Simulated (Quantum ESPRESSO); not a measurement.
# NaCl (Fm-3m): potentials for phonons, part 2 of 3

Wanted: the same phonon run on NaCl (Fm-3m) at several levels.

Quantum ESPRESSO 7.5; DFT LDA, scalar-relativistic, plane waves, PseudoDojo norm-conserving pseudopotentials.

So far. Step 2 (A first look): A gap of 4.7 eV opens on this mesh, so the crystal is taken as an insulator; the start stands at -2.2 GPa. Step 4 (Ground state): The cell stands at -0.001 GPa, close enough for phonons.

The database entry behind the starting cell differs from later determinations by our own check (an axis about 0.4 % short against later determinations), so it need not match the best structure at ambient conditions.

**5. Zone-centre response**

At q = 0 one unit cell holds all displacements; symmetry groups them into irreducible representations that are solved one by one. The response to a field gives ε∞ and the Born charges, which polar modes need.

ph.in

```
phonons
&inputph
   prefix = 'x'
   outdir = './tmp'
   fildyn = 'g.dyn'
   tr2_ph = 1.0d-18
   epsil = .true.
/
0.000000000000 0.000000000000 0.000000000000
```

Run with:

```console
$ OMP_NUM_THREADS=1 mpirun -n 4 ph.x -nk 4 -in ph.in > ph.out
```

What it wrote:

```text
[banners, grids, parts of the stress and lines that vanish by symmetry left out]
[banner, memory and clock lines left out]
Program PHONON v.7.5

     ./tmp/x.save/

     IMPORTANT: XC functional enforced from input :
     Exchange-correlation= PW
                           (   1   4   0   0   0   0   0)
     Any further DFT definition will be discarded
     Please, verify this is what you really want

     G-vector sticks info

     Reading collected, re-writing distributed wavefunctions in ./tmp/

     Number and degeneracy of irreps per q-point
       N         xq(1)         xq(2)         xq(3)   N irreps
       1   0.000000000   0.000000000   0.000000000       2
        3   3

     Calculation of q =    0.0000000   0.0000000   0.0000000

     phonons

     bravais-lattice index     =            0
     lattice parameter (alat)  =       7.3041  a.u.
     unit-cell volume          =     275.5356 (a.u.)^3
     number of atoms/cell      =            2
     number of atomic types    =            2
     kinetic-energy cut-off    =      88.0000  Ry
     charge density cut-off    =     352.0000  Ry
     convergence threshold     =      1.0E-18
     beta                      =       0.7000
     number of iterations used =            4
     Exchange-correlation= PW
                           (   1   4   0   0   0   0   0)

     celldm(1)=    7.30406  celldm(2)=    0.00000  celldm(3)=    0.00000
     celldm(4)=    0.00000  celldm(5)=    0.00000  celldm(6)=    0.00000

     crystal axes: (cart. coord. in units of alat)
               a(1) = (  0.0000  0.7071  0.7071 )
               a(2) = (  0.7071  0.0000  0.7071 )
               a(3) = (  0.7071  0.7071  0.0000 )

     reciprocal axes: (cart. coord. in units 2 pi/alat)
               b(1) = ( -0.7071  0.7071  0.7071 )
               b(2) = (  0.7071 -0.7071  0.7071 )
               b(3) = (  0.7071  0.7071 -0.7071 )

     Atoms inside the unit cell:

     Cartesian axes

     site n.  atom      mass           positions (alat units)
        1  Na     22.9898   tau(    1) = (    0.00000    0.00000    0.00000  )
        2  Cl     35.4500   tau(    2) = (    0.70711    0.70711    0.70711  )

     Computing dynamical matrix for
                    q = (   0.0000000   0.0000000   0.0000000 )

     49 Sym.Ops. (with q -> -q+G )

     G cutoff =  475.6762  (  30731 G-vectors)     FFT grid: ( 45, 45, 45)
     number of k points=    16
                       cart. coord. in units 2pi/alat
        k(    1) = (   0.0000000   0.0000000   0.0000000), wk =   0.0092593
        k(    2) = (   0.1178511   0.1178511  -0.1178511), wk =   0.0740741
        k(    3) = (   0.2357023   0.2357023  -0.2357023), wk =   0.0740741
        [... further k-points left out ...]

     PseudoPot. # 1 for Na read from file:
     ./pseudo/Na.upf
     Pseudo is Norm-conserving, Zval =  9.0
     Using radial grid of 1968 points,  4 beta functions with:
                l(1) =   0
                l(2) =   0
                l(3) =   1
                l(4) =   1

     PseudoPot. # 2 for Cl read from file:
     ./pseudo/Cl.upf
     Pseudo is Norm-conserving + core correction, Zval =  7.0
     Using radial grid of 1016 points,  6 beta functions with:
                l(1) =   0
                l(2) =   0
                l(3) =   1
                l(4) =   1
                l(5) =   2
                l(6) =   2

     Mode symmetry, O_h (m-3m)  point group:

     Electric field:
     Dielectric constant
     Born effective charges as d Force / d E

     Atomic displacements:
     There are    2 irreducible representations

     Representation     1      3 modes -  To be done

     Representation     2      3 modes -  To be done

     Alpha used in Ewald sum =   2.8000

     Electric Fields Calculation

      iter #   1   av.it.:   6.2
      thresh= 1.000E-02 alpha_mix =  0.700 |ddv_scf|^2 =  9.795E-08

      iter #   2   av.it.:  11.9
      thresh= 3.130E-05 alpha_mix =  0.700 |ddv_scf|^2 =  1.451E-08

      iter #   3   av.it.:  11.6
      thresh= 1.204E-05 alpha_mix =  0.700 |ddv_scf|^2 =  6.557E-11

      iter #   4   av.it.:  12.0
      thresh= 8.097E-07 alpha_mix =  0.700 |ddv_scf|^2 =  6.911E-13

      iter #   5   av.it.:  12.0
      thresh= 8.313E-08 alpha_mix =  0.700 |ddv_scf|^2 =  3.582E-15

      iter #   6   av.it.:  12.1
      thresh= 5.985E-09 alpha_mix =  0.700 |ddv_scf|^2 =  1.431E-17

      iter #   7   av.it.:  13.0
      thresh= 3.783E-10 alpha_mix =  0.700 |ddv_scf|^2 =  4.421E-20

     End of electric fields calculation

          Dielectric constant in cartesian axis

          (       2.681599767      -0.000000000      -0.000000000 )
          (      -0.000000000       2.681599767      -0.000000000 )
          (      -0.000000000       0.000000000       2.681599767 )

          Effective charges (d Force / dE) in cartesian axis without acoustic sum rule applied (asr)

           atom    1  Na    Mean Z*:        1.07349
      Ex  (        1.07349        0.00000       -0.00000 )
      Ey  (       -0.00000        1.07349       -0.00000 )
      Ez  (       -0.00000       -0.00000        1.07349 )
           atom    2  Cl    Mean Z*:       -1.07569
      Ex  (       -1.07569       -0.00000        0.00000 )
      Ey  (       -0.00000       -1.07569        0.00000 )
      Ez  (        0.00000        0.00000       -1.07569 )

          Effective charges Sum: Mean:       -0.00220
             -0.00220       -0.00000        0.00000
             -0.00000       -0.00220        0.00000
             -0.00000        0.00000       -0.00220

          Effective charges (d Force / dE) in cartesian axis with asr applied:
           atom    1  Na    Mean Z*:        1.07459
      E*x (        1.07459        0.00000       -0.00000 )
      E*y (        0.00000        1.07459       -0.00000 )
      E*z (       -0.00000       -0.00000        1.07459 )
           atom    2  Cl    Mean Z*:       -1.07459
      E*x (       -1.07459       -0.00000        0.00000 )
      E*y (       -0.00000       -1.07459        0.00000 )
      E*z (        0.00000        0.00000       -1.07459 )

     Representation #   1 modes #   1   2   3

     Self-consistent Calculation

      iter #   1   av.it.:   6.0
      thresh= 1.000E-02 alpha_mix =  0.700 |ddv_scf|^2 =  2.267E-07

      iter #   2   av.it.:  12.2
      thresh= 4.762E-05 alpha_mix =  0.700 |ddv_scf|^2 =  2.747E-08

      iter #   3   av.it.:  11.8
      thresh= 1.657E-05 alpha_mix =  0.700 |ddv_scf|^2 =  2.990E-10

      iter #   4   av.it.:  11.8
      thresh= 1.729E-06 alpha_mix =  0.700 |ddv_scf|^2 =  9.846E-13

      iter #   5   av.it.:  12.4
      thresh= 9.923E-08 alpha_mix =  0.700 |ddv_scf|^2 =  1.324E-14

      iter #   6   av.it.:  12.3
      thresh= 1.151E-08 alpha_mix =  0.700 |ddv_scf|^2 =  2.654E-17

      iter #   7   av.it.:  12.7
      thresh= 5.152E-10 alpha_mix =  0.700 |ddv_scf|^2 =  3.652E-19

     End of self-consistent calculation

     Convergence has been achieved

     Representation #   2 modes #   4   5   6

     Self-consistent Calculation

      iter #   1   av.it.:   7.7
      thresh= 1.000E-02 alpha_mix =  0.700 |ddv_scf|^2 =  1.070E-06

      iter #   2   av.it.:  12.7
      thresh= 1.034E-04 alpha_mix =  0.700 |ddv_scf|^2 =  1.128E-08

      iter #   3   av.it.:  12.9
      thresh= 1.062E-05 alpha_mix =  0.700 |ddv_scf|^2 =  1.646E-09

      iter #   4   av.it.:  12.3
      thresh= 4.057E-06 alpha_mix =  0.700 |ddv_scf|^2 =  4.372E-12

      iter #   5   av.it.:  13.0
      thresh= 2.091E-07 alpha_mix =  0.700 |ddv_scf|^2 =  1.801E-14

      iter #   6   av.it.:  12.3
      thresh= 1.342E-08 alpha_mix =  0.700 |ddv_scf|^2 =  1.516E-16

      iter #   7   av.it.:  12.8
      thresh= 1.231E-09 alpha_mix =  0.700 |ddv_scf|^2 =  1.905E-18

      iter #   8   av.it.:  13.1
      thresh= 1.380E-10 alpha_mix =  0.700 |ddv_scf|^2 =  4.795E-21

     End of self-consistent calculation

     Convergence has been achieved

     Number of q in the star =    1
     List of q in the star:
          1   0.000000000   0.000000000   0.000000000

          Dielectric constant in cartesian axis

          (       2.681599767      -0.000000000      -0.000000000 )
          (      -0.000000000       2.681599767      -0.000000000 )
          (      -0.000000000       0.000000000       2.681599767 )

          Effective charges (d Force / dE) in cartesian axis without acoustic sum rule applied (asr)

           atom    1  Na    Mean Z*:        1.07349
      Ex  (        1.07349        0.00000       -0.00000 )
      Ey  (       -0.00000        1.07349       -0.00000 )
      Ez  (       -0.00000       -0.00000        1.07349 )
           atom    2  Cl    Mean Z*:       -1.07569
      Ex  (       -1.07569       -0.00000        0.00000 )
      Ey  (       -0.00000       -1.07569        0.00000 )
      Ez  (        0.00000        0.00000       -1.07569 )

          Effective charges Sum: Mean:       -0.00220
             -0.00220       -0.00000        0.00000
             -0.00000       -0.00220        0.00000
             -0.00000        0.00000       -0.00220

          Effective charges (d Force / dE) in cartesian axis with asr applied:
           atom    1  Na    Mean Z*:        1.07459
      E*x (        1.07459        0.00000       -0.00000 )
      E*y (        0.00000        1.07459       -0.00000 )
      E*z (       -0.00000       -0.00000        1.07459 )
           atom    2  Cl    Mean Z*:       -1.07459
      E*x (       -1.07459       -0.00000        0.00000 )
      E*y (       -0.00000       -1.07459        0.00000 )
      E*z (        0.00000        0.00000       -1.07459 )

     Diagonalizing the dynamical matrix

     q = (    0.000000000   0.000000000   0.000000000 )

 **************************************************************************
     freq (    1) =       0.115876 [THz] =       3.865204 [cm-1]
     freq (    2) =       0.115876 [THz] =       3.865204 [cm-1]
     freq (    3) =       0.115876 [THz] =       3.865204 [cm-1]
     freq (    4) =       5.650554 [THz] =     188.482194 [cm-1]
     freq (    5) =       5.650554 [THz] =     188.482194 [cm-1]
     freq (    6) =       5.650554 [THz] =     188.482194 [cm-1]
 **************************************************************************

     Mode symmetry, O_h (m-3m)  point group:

     freq (   1-   3) =          3.9  [cm-1]   --> T_1u G_15  G_4- I
     freq (   4-   6) =        188.5  [cm-1]   --> T_1u G_15  G_4- I
```

It took 47 s on 4 MPI ranks of Intel Xeon Platinum 8375C at 2.90GHz (Ice Lake), shared host; 3.1 min of CPU time.

Read from the output:

```yaml
miss_of_the_charge_sum_rule: 0.002200 e
largest_acoustic_frequency_at_the_zone_centre_before_the_sum_rule: 3.87 cm⁻¹
highest_optical_zone_centre_mode_no_lo_to_term: 188.5 cm⁻¹
lowest_optical_zone_centre_mode: 188.5 cm⁻¹
mean_high_frequency_dielectric_constant: 2.682
largest_born_charge_in_size_third_of_the_trace: 1.076 e
```

Born charge (rows field, columns displacement), before the sum rule (e), principal values of the symmetric part by kind of site:

| atom | atoms with these values | low | middle | high | mean |
| --- | --- | --- | --- | --- | --- |
| Na1 | 1 | 1.07 | 1.07 | 1.07 | 1.07 |
| Cl2 | 1 | -1.08 | -1.08 | -1.08 | -1.08 |

In full for Na1:

```
1.07 0.00 0.00
0.00 1.07 0.00
0.00 0.00 1.07
```

High-frequency dielectric tensor:

```
2.68 0.00 0.00
0.00 2.68 0.00
0.00 0.00 2.68
```

The acoustic modes at Γ come out as far as 3.9 cm⁻¹ from zero, where they should vanish, a small numerical error; the Born charges miss their sum rule by 0.0022 e, which is good.

**6. Zone-centre analysis**

A rigid shift of the crystal must cost nothing, but grids and finite bases break this; the acoustic sum rule is imposed before the matrix is diagonalised again. With Born charges the intensities follow, and the static dielectric tensor.

dynmat.in

```
&input
   fildyn = 'g.dyn'
   asr = 'simple'
   fileig = 'dynmat.eig'
   lperm = .true.
/
```

Run with:

```console
$ dynmat.x -in dynmat.in > dynmat.out
```

What it wrote:

```text
[banner, memory and clock lines left out]
Program DYNMAT v.7.5

     Reading Dynamical Matrix from file g.dyn
     ...Force constants read
     ...epsilon and Z* read
     A direction for q was not specified:TO-LO splitting will be absent

     Polarizability (A^3 units)
     multiply by 0.640807 for Clausius-Mossotti correction
         5.463788   -0.000000   -0.000000
        -0.000000    5.463788    0.000000
        -0.000000   -0.000000    5.463788

     IR activities are in (D/A)^2/amu units

# mode   [cm-1]    [THz]      IR
    1     -0.00   -0.0000    0.0000
    2     -0.00   -0.0000    0.0000
    3     -0.00   -0.0000    0.0000
    4    188.42    5.6487    1.9103
    5    188.42    5.6487    1.9103
    6    188.42    5.6487    1.9103

Electronic dielectric permittivity tensor (relative, adimensional)
         2.681600   -0.000000   -0.000000
        -0.000000    2.681600    0.000000
        -0.000000   -0.000000    2.681600

 ... with zone-center polar mode contributions
         5.492376    0.000000    0.000000
         0.000000    5.492376    0.000000
         0.000000    0.000000    5.492376
```

It took 0.57 s on 1 thread.

Read from the output:

```yaml
highest_optical_zone_centre_mode_no_lo_to_term: 188.4 cm⁻¹
lowest_optical_zone_centre_mode: 188.4 cm⁻¹
mean_static_dielectric_constant: 5.492
```

Unit eigenvectors of the mass-weighted matrix after the sum rule; no LO-TO term. Modes at Γ, with each element's share of the kinetic energy:

| mode | frequency (cm⁻¹) | symmetry | Na % | Cl % |
| --- | --- | --- | --- | --- |
| 1 | 0.0 | acoustic | 39 | 61 |
| 2 | 0.0 | acoustic | 39 | 61 |
| 3 | 0.0 | acoustic | 39 | 61 |
| 4 | 188.4 | T1u | 61 | 39 |
| 5 | 188.4 | T1u | 61 | 39 |
| 6 | 188.4 | T1u | 61 | 39 |

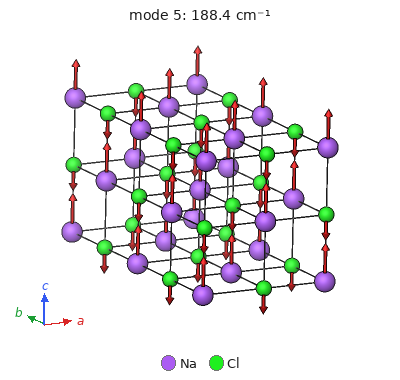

Displacement patterns of mode 5 at Γ; arrows are exaggerated. 1×2×1 conventional cells are drawn. Some periodic images of atoms are drawn too.

Degenerate modes summed, no LO-TO term. Infrared lines, with heights relative to the strongest:

| position (cm⁻¹) | lines merged | label | IR intensity, relative |
| --- | --- | --- | --- |
| 188 | 3 | T1u | 100 |

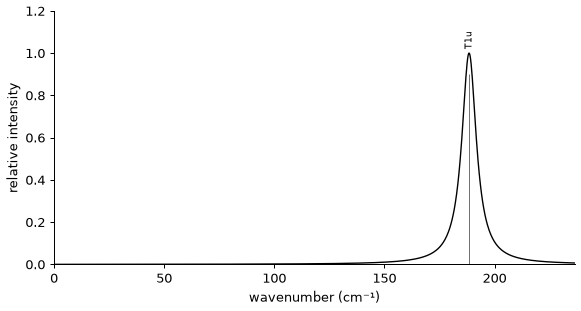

The infrared spectrum, broadened with Lorentzians of width 8 cm⁻¹; bars mark the lines.

Static dielectric tensor (ions relaxed, fixed cell):

```
5.49 0.00 0.00
0.00 5.49 0.00
0.00 0.00 5.49
```

The rule moves no optical mode by more than 0.1 cm⁻¹.

**7. Modes along a direction of q (1 0 0)**

A longitudinal polar mode sets up a macroscopic field that stiffens it; the term hangs on the direction from which q goes to zero.

dynmat.in

```
&input
   fildyn = 'g.dyn'
   asr = 'simple'
   fileig = 'dynmat.eig'
   q(1) = 1.0
   q(2) = 0.0
   q(3) = 0.0
/
```

Run with:

```console
$ dynmat.x -in dynmat.in > dynmat.out
```

What it wrote:

```text
[banner, memory and clock lines left out]
Program DYNMAT v.7.5

     Reading Dynamical Matrix from file g.dyn
     ...Force constants read
     ...epsilon and Z* read

     Polarizability (A^3 units)
     multiply by 0.640807 for Clausius-Mossotti correction
         5.463788   -0.000000   -0.000000
        -0.000000    5.463788    0.000000
        -0.000000   -0.000000    5.463788

     IR activities are in (D/A)^2/amu units

# mode   [cm-1]    [THz]      IR
    1     -0.00   -0.0000    0.0000
    2     -0.00   -0.0000    0.0000
    3     -0.00   -0.0000    0.0000
    4    188.42    5.6487    1.9103
    5    188.42    5.6487    1.9103
    6    269.66    8.0841    1.9103
```

Elapsed: 0.57 s, on 1 thread.

Numbers from this step:

- highest mode moved by the LO-TO term: 269.7 cm⁻¹

Zone-centre frequencies as printed; negative means imaginary. Modes:

| mode | frequency (cm⁻¹) |
| --- | --- |
| 1 | 0 |
| 2 | 0 |
| 3 | 0 |
| 4 | 188.4 |
| 5 | 188.4 |
| 6 | 269.7 |

The field moves one mode, from 188 to 270 cm⁻¹; the others stay.

**8. Relaxing the cell and atoms, LDA, GBRV ultrasoft**

Each level has its own equilibrium cell, and frequencies belong to that cell.

The potential files change with the level, under the same file names as before.

This step: DFT LDA, scalar-relativistic, plane waves, GBRV ultrasoft pseudopotentials (Quantum ESPRESSO 7.5).

relax.in

```
&control
   calculation = 'vc-relax'
   prefix = 'x'
   outdir = './tmp'
   pseudo_dir = './pseudo'
   tprnfor = .true.
   tstress = .true.
   forc_conv_thr = 2.0d-05
   etot_conv_thr = 1.0d-07
   nstep = 40
/
&system
   ibrav = 0
   nat = 2
   ntyp = 2
   ecutwfc = 54
   ecutrho = 324.0
   occupations = 'fixed'
   nbnd = 10
/
&electrons
   conv_thr = 1.0d-11
   mixing_beta = 0.7
   electron_maxstep = 100
/
&ions
/
&cell
   press_conv_thr = 0.2
/
ATOMIC_SPECIES
 Na     22.9898  Na.upf
 Cl     35.4500  Cl.upf
CELL_PARAMETERS angstrom
     0.000000000    2.733067526    2.733067526
     2.733067526    0.000000000    2.733067526
     2.733067526    2.733067526    0.000000000
ATOMIC_POSITIONS crystal
 Na     0.000000000   0.000000000   0.000000000
 Cl     0.500000000   0.500000000   0.500000000
K_POINTS automatic
 6 6 6 0 0 0
```

Run with:

```console
$ OMP_NUM_THREADS=1 mpirun -n 4 pw.x -nk 4 -in relax.in > relax.out
```

What it wrote:

```text
[banners, grids, parts of the stress and lines that vanish by symmetry left out]
[banner, memory and clock lines left out]
Program PWSCF v.7.5

[...]
kinetic-energy cutoff     =      54.0000  Ry
     charge density cutoff     =     324.0000  Ry
     scf convergence threshold =      1.0E-11
[...]
energy convergence thresh.=      1.0E-07
     force convergence thresh. =      2.0E-05
     press convergence thresh. =      2.0E-01
     Exchange-correlation=  SLA  PZ   NOGX NOGC
                           (   1   1   0   0   0   0   0)
[...]
48 Sym. Ops., with inversion, found
[...]
number of k points=    16
[...]
End of self-consistent calculation
[...]
highest occupied, lowest unoccupied level (ev):     1.5075    6.5687
!    total energy              =    -128.68663966 Ry
[...]
convergence has been achieved in  10 iterations
[...]
kinetic-energy cutoff     =      54.0000  Ry
     charge density cutoff     =     324.0000  Ry
     scf convergence threshold =      1.0E-13
[...]
press convergence thresh. =      2.0E-01
     Exchange-correlation=  SLA  PZ   NOGX NOGC
                           (   1   1   0   0   0   0   0)
[...]
48 Sym. Ops., with inversion, found
[...]
number of k points=    16
[...]
End of self-consistent calculation
[...]
highest occupied, lowest unoccupied level (ev):     1.4753    6.5203
!    total energy              =    -128.68664531 Ry
[...]
convergence has been achieved in  10 iterations
[...]
atom    1 type  1   force =    -0.00000000    0.00000000   -0.00000000
     atom    2 type  2   force =     0.00000000   -0.00000000    0.00000000
     Total force =     0.000000     Total SCF correction =     0.000000
[...]
total   stress  (Ry/bohr**3)                   (kbar)     P=        0.01
[...]
XML data file, charge density, pseudopotentials, collected wavefunctions
```

Wall time 11 s (4 MPI ranks); 42 s of CPU time.

Step by step:

| step | energy less that of the first step (eV) | largest force (eV/Å) | pressure (GPa) | volume (Å³) |
| --- | --- | --- | --- | --- |
| 1 | 0.0000 | 0.0000 | 0.12 | 40.83 |
| 2 | 0.0000 | 0.0000 | 0.10 | 40.86 |
| 3 | 0.0000 | 0.0000 | 0.08 | 40.88 |
| 4 | -0.0001 | 0.0000 | 0.05 | 40.93 |
| 5 | -0.0001 | 0.0000 | 0.00 | 40.98 |
| 6 | -0.0001 | 0.0000 | 0.00 | 40.98 |
| 7 | -0.0001 | 0.0000 | 0.00 | 40.98 |

| conventional cell, symmetrised | before | after | change |
| --- | --- | --- | --- |
| a (Å) | 5.466 | 5.473 | +0.1 % |
| b (Å) | 5.466 | 5.473 | +0.1 % |
| c (Å) | 5.466 | 5.473 | +0.1 % |
| volume (Å³/atom) | 20.42 | 20.49 | +0.4 % |

Final coordinates:

```cif
data_structure
_symmetry_space_group_name_H-M 'P 1'
_symmetry_Int_Tables_number 1
_cell_length_a 3.8700
_cell_length_b 3.8700
_cell_length_c 3.8700
_cell_angle_alpha 60.000
_cell_angle_beta 60.000
_cell_angle_gamma 60.000
_cell_volume 40.98
loop_
_atom_site_label
_atom_site_type_symbol
_atom_site_fract_x
_atom_site_fract_y
_atom_site_fract_z
_atom_site_occupancy
Na1 Na 0.00000 0.00000 0.00000 1
Cl2 Cl 0.50000 0.50000 0.50000 1
```

Read from the output:

- volume per atom: 20.49 Å³
- pressure: 0.001 GPa
- gap on the k-mesh: 5.045 eV

The volume changes by +0.4 % from the cell with which this run began.

[end of part 2 of 3]

[Host names and launcher messages were left out of these logs when they were recorded.]

[Logs are printed without paths, hosts, clocks, repeated set-up lines and the standing remarks that a program may print on its own settings, such as how far it seeks lower states.]

[Hosts, paths, dates, database ids (printed as entryN), source tags and the programs' standing remarks are cut or masked in the printed files.]
